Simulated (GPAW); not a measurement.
# The band structure of CaO₂

CaO₂ (space group I4/mmm, No. 139), a = 3.280 Å and c = 6.715 Å. These bands were computed with LDA in GPAW (a plane-wave cutoff of 600 eV). Dots are the computed points. Zero is the top of the valence band.

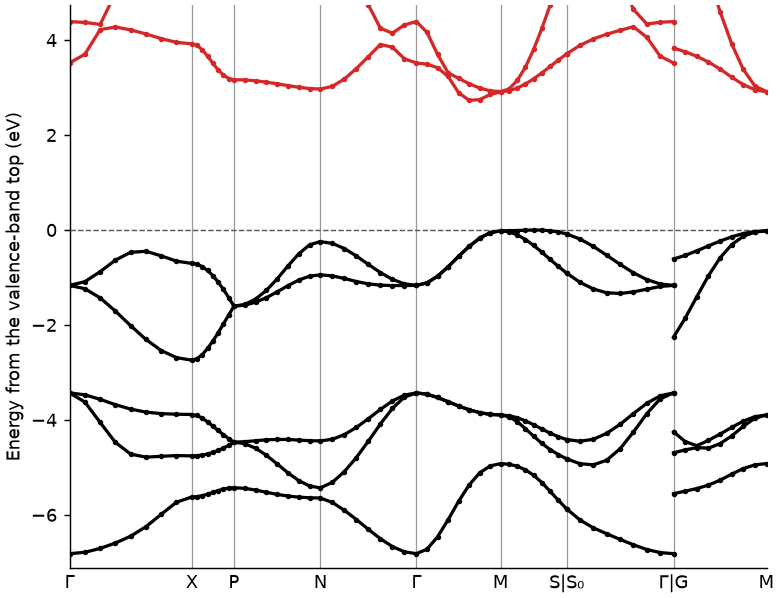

## Read from the plot

1. Where on the path does the valence band peak?
2. Where is the bottom of the conduction band?
3. Is the gap on this path direct, and how large is it?

## Answers

1. Between M and S (about 50 % of the way from M).
2. Between M and Γ (about 38 % of the way from M).
3. Indirect, 2.73 eV; the smallest vertical gap is 2.91 eV.

LDA as a rule gives too small a gap, so the measured one is probably larger. The structure is taken as given: this run doesn't tell whether it is the form that the compound takes at room conditions.

Measured cost of this study's runs, whether or not they are used above (GPAW, LDA, CaO2, 3 atoms, cutoff 600 eV), all on 4 MPI ranks of Arm Neoverse V1, shared host:

| run | k-mesh | wall time |
| --- | --- | --- |
| SCF | 10×10×10 | 15 s |
| bands | – | 11 s |

Each time is that of one step. Some steps read the files of earlier runs, which need not all be listed here.
